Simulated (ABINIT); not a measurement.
# MgO (P6_3/mmc): G0W0 with ABINIT, start to end, part 3 of 3

Wanted: ground state, empty states, screening and self-energy for MgO (P6_3/mmc).

ABINIT 10.8.3; PBEsol and many-body steps on it, plane waves. Known limits of the many-body steps: not at the basis limit; coarse k mesh.

So far. Step 4 (Empty states on the mesh, 3×3×4 mesh, 1140 bands): On this mesh the gap is 3.345 eV. Step 5 (Screening, 3×3×4 mesh, 785 bands, screening to 466.9 eV): Local fields lower ε∞ by 8 %. On a Γ-centred mesh this coarse the value itself is usually too large, while a short band sum pulls it down.

### Step 6. Self-energy, 3×3×4 mesh, 785 bands, screening to 466.9 eV

The self-energy is evaluated for the states that the input lists, and the levels follow from it, in one-shot runs by the linearised quasiparticle equation.

This step: G0W0 on PBEsol, plane waves, norm-conserving pseudopotentials.

run.abi

```
acell 3*1.0 Angstrom
rprim 
  3.486377862706 0.000000000024 0.000000000000
  -1.743188931373 3.019291796283 0.000000000000
  0.000000000000 0.000000000000 4.178041220000
ntypat 2
znucl 12 8
natom 4
typat 1 1 2 2
xred 
  0.666666666667 0.333333333333 0.750000000000
  0.333333333333 0.666666666667 0.250000000000
  0.666666666667 0.333333333333 0.250000000000
  0.333333333333 0.666666666667 0.750000000000
pp_dirpath "pseudos"
pseudos "Mg.upf, O.upf"
ecut 38
ngkpt 3 3 4
nshiftk 1
shiftk 0 0 0
kptopt 1
chksymbreak 0
istwfk *1
occopt 1
irdwfk 1
optdriver 4
nband 785
gwcalctyp 0
ecutsigx 38
symsigma 1
nkptgw 2
kptgw 
  0.0000000000 0.0000000000 0.0000000000
  0.0000000000 0.0000000000 0.5000000000
bdgw 
  14 18
  13 18
ecuteps 17.16
irdscr 1
ppmodel 1
indata_prefix "in"
outdata_prefix "out"
tmpdata_prefix "tmp"
```

Started as:

```sh
> OMP_NUM_THREADS=1 mpirun -n 4 abinit run.abi > log
```

Numbers of over 12 decimals in the logs are rounded to 6 here.

Output:

```text
.Version 10.8.3 of ABINIT. v10.8.2 released Aug 2026.

 Symmetries : space group P6_3/m m c (#194); Bravais hP (primitive hexag.)
[... echo of the input left out ...]
== DATASET  1 ==================================================================
-   mpi_nproc: 4, omp_nthreads: 1 (-1 if OMP is not activated)

--- !DatasetInfo
iteration_state: {dtset: 1, }
dimensions: {natom: 4, nkpt: 9, mband: 785, nsppol: 1, nspinor: 1, nspden: 1, mpw: 3333, }
cutoff_energies: {ecut:  38.0, pawecutdg:  -1.0, }
electrons: {nelect:   3.20000000E+01, charge:   0.00000000E+00, occopt:   1.00000000E+00, tsmear:   1.00000000E-02, }

 SIGMA: Calculation of the GW corrections

 Based on a program developped by R.W. Godby, V. Olevano, G. Onida, and L. Reining.
 Incorporated in ABINIT by V. Olevano, G.-M. Rignanese, and M. Torrent.
.Using double precision arithmetic ; gwpc =  8

[... cell and pseudopotentials left out ...]
--------------------------------------------------------------------------------

 ==== K-mesh for the wavefunctions ====
 Number of points in the irreducible wedge :     9
[... list of points left out ...]
 Together with 24 symmetry operations and time-reversal symmetry
 yields    36 points in the full Brillouin Zone.

 ==== Q-mesh for screening function ====
 Number of points in the irreducible wedge :     9
[... list of points left out ...]
 Together with 24 symmetry operations and time-reversal symmetry
 yields    36 points in the full Brillouin Zone.

 vcoul_init : cutoff-mode = AUXILIARY_FUNCTION
 q-points for optical limit:   1
     1)      0.000010    0.000020    0.000030
 setmesh: FFT mesh size selected  =    36x   36x   48
          total number of points  =        62208

 Number of electrons calculated from density =   32.0000; Expected =   32.0000
 average of density, n =  0.107820
 r_s =    1.3034
 omega_plasma =   31.6742 [eV]

 === KS Band Gaps ===
  >>>> For spin  1
   Minimum direct gap =   3.3447 [eV], located at k-point      :   0.0000  0.0000  0.0000
   Fundamental gap    =   3.3447 [eV], Top of valence bands at :   0.0000  0.0000  0.0000
                                       Bottom of conduction at :   0.0000  0.0000  0.0000
 SIGMA fundamental parameters:
 PLASMON POLE MODEL  1
 number of plane-waves for SigmaX                 3327
 number of plane-waves for SigmaC and W            999
 number of plane-waves for wavefunctions          3327
 number of bands                                   785
 number of independent spin polarizations            1
 number of spinorial components                      1
 number of k-points in IBZ                           9
 number of q-points in IBZ                           9
 number of symmetry operations                      24
 number of k-points in BZ                           36
 number of q-points in BZ                           36
 number of frequencies for dSigma/dE                 9
 frequency step for dSigma/dE [eV]                0.25
 number of omega for Sigma on real axis              0
 max omega for Sigma on real axis  [eV]           0.00
 zcut for avoiding poles [eV]                     0.10

 EPSILON^-1 parameters (SCR file):
 dimension of the eps^-1 matrix on file            999
 dimension of the eps^-1 matrix used               999
 number of plane-waves for wavefunctions          3327
 number of bands                                   785
 number of q-points in IBZ                           9
 number of frequencies                               2
 number of real frequencies                          1
 number of imag frequencies                          1

 matrix elements of self-energy operator (all in [eV])

 Perturbative Calculation

--- !SelfEnergy_ee
iteration_state: {dtset: 1, }
kpoint     : [   0.000,    0.000,    0.000, ]
spin       : 1
KS_gap     :    3.345
QP_gap     :    5.733
Delta_QP_KS:    2.389
data: !SigmaeeData |
     Band     E0 <VxcDFT>   SigX SigC(E0)      Z dSigC/dE  Sig(E)    E-E0       E
       14   2.392 -18.900 -24.456   3.398   0.797  -0.255 -20.619  -1.719   0.673
       15   2.392 -18.900 -24.456   3.398   0.797  -0.255 -20.619  -1.719   0.673
       16   3.190 -19.929 -25.206   3.283   0.798  -0.253 -21.521  -1.593   1.598
       17   6.535 -11.008  -6.777  -3.303   0.858  -0.166 -10.212   0.796   7.331
       18  12.603 -10.330  -4.929  -4.099   0.865  -0.157  -9.204   1.126  13.729

--- !SelfEnergy_ee
iteration_state: {dtset: 1, }
kpoint     : [   0.000,    0.000,    0.500, ]
spin       : 1
KS_gap     :    7.660
QP_gap     :   10.440
Delta_QP_KS:    2.779
data: !SigmaeeData |
     Band     E0 <VxcDFT>   SigX SigC(E0)      Z dSigC/dE  Sig(E)    E-E0       E
       13   1.906 -18.597 -24.311   3.498   0.795  -0.257 -20.360  -1.763   0.143
       14   1.906 -18.597 -24.311   3.498   0.795  -0.257 -20.360  -1.763   0.143
       15   1.906 -18.597 -24.311   3.498   0.795  -0.257 -20.360  -1.763   0.143
       16   1.906 -18.597 -24.311   3.498   0.795  -0.257 -20.360  -1.763   0.143
       17   9.566 -12.252  -7.506  -3.545   0.846  -0.182 -11.236   1.016  10.582
       18   9.566 -12.252  -7.506  -3.545   0.846  -0.182 -11.236   1.016  10.582

== END DATASET(S) ==============================================================
================================================================================

 -outvars: echo values of variables after computation  --------
           etotal      0.0000000000E+00
            nband         785
             nkpt           9
          spgroup         194
 [... the other variables as echoed above ...]

 Calculation completed.
```

Run time: 12 min. Hardware: 4 MPI ranks of Arm Neoverse V2, shared host; peak memory 6.1 GiB; 48 min of CPU time.

This step gave:

- G0W0 gap on the points computed: 5.733 eV
- starting gap on the mesh: 3.345 eV
- k of the valence top: 0, 0, 0
- k of the conduction bottom: 0, 0, 0
- Z at the valence top: 0.798
- Z at the conduction bottom: 0.858
- least direct G0W0 gap on the computed points: 5.733 eV

The gap on the mesh goes from 3.34 eV to 5.73 eV, a correction of +2.39 eV.

Limits: finite bands, cutoff and mesh; coarse k mesh. v1 is the top filled band, c1 the lowest empty one. Levels before and after the correction, in eV, zero at the valence-band top of each column:

|  | conduction bottom | valence top |
| --- | --- | --- |
| Kohn-Sham | 3.34 | 0.00 |
| G0W0 | 5.73 | 0.00 |

|  | level | energy (eV) |
| --- | --- | --- |
| Kohn-Sham | Γ v3-v2 | -0.799 |
| Kohn-Sham | Γ v1 | 0.000 |
| Kohn-Sham | Γ c1 | 3.345 |
| Kohn-Sham | Γ c2 | 9.413 |
| G0W0 | Γ v3-v2 | -0.925 |
| G0W0 | Γ v1 | 0.000 |
| G0W0 | Γ c1 | 5.733 |
| G0W0 | Γ c2 | 12.131 |

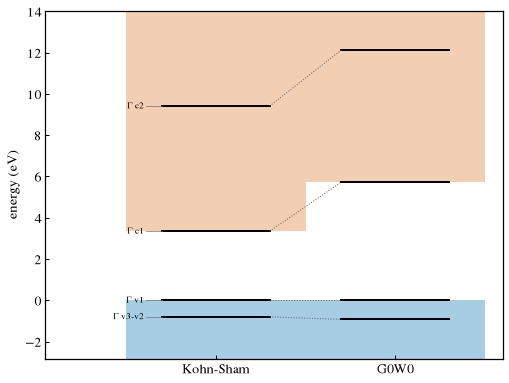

Levels before and after the correction. Shaded: valence and conduction bands.

### Step 7. Where the time went

Times are wall times on 4 MPI ranks of Arm Neoverse V2, shared host, good to a factor of about two.

| step | time | share | memory (GiB) |
| --- | --- | --- | --- |
| ground state | 18 s | 1 % | 0.32 |
| bands along the symmetry lines | 20 s | 1 % | 0.35 |
| empty states on the mesh | 96 s | 5 % | 2.8 |
| screening | 19 min | 57 % | 4.3 |
| self-energy | 12 min | 37 % | 6.1 |

### Step 8. What came out

```json
{
 "PBEsol gap": "3.34 eV, direct",
 "G0W0 gap on the mesh": "5.73 eV",
 "GW settings": "3×3×4 mesh, 785 bands, screening to 466.9 eV, Godby-Needs plasmon pole",
 "known limits": "not at the basis limit; coarse k mesh"
}
```

What this shows: G0W0 moves the gap on the mesh from 3.34 eV to 5.73 eV (+2.39 eV), with Z of 0.80 and 0.86 at the edges. Local fields lower the RPA ε∞ on this mesh from 3.23 to 2.98; a Γ-centred mesh this coarse tends to raise both, most where the direct gap is narrow, while a short band sum lowers them. Only 2 of the mesh's irreducible points were corrected, so a valley elsewhere could overtake. The dearest step here is «screening». Bands and cutoff are finite, so the gap is not at the basis limit. The miss can reach some tenths of an eV and take either sign; the mesh is an error of its own. In the G0W0 run levels were corrected at 2 k points alone, so a gap called «on the mesh» is the least over those, and an edge elsewhere would be missed. The 3×3×4 mesh is coarse for this cell, which bears on the long-range parts of exchange and screening.

[Paths, hosts, dates, memory and timing lines, banners, echoed tables and standing remarks are left out of the program output.]

[Logs are printed without paths, hosts, clocks, repeated set-up lines and the standing remarks that a program may print on its own settings, such as how far it seeks lower states.]

[Runs of the session that timed out or met a known fault of the program may be left out.]

[Hosts, paths, dates, database ids (printed as entryN), source tags and the programs' standing remarks are cut or masked in the printed files.]

[G0W0 gaps are taken among the corrected bands and points alone; a level outside them can change the order at an edge.]

[Where the unnamed code stands beside ABINIT at settings called matched, ABINIT's density can come from a denser mesh and the files from another edition; pairs whose starting gaps differed by over 0.03 eV were left out, so agreement reads better than it is.]
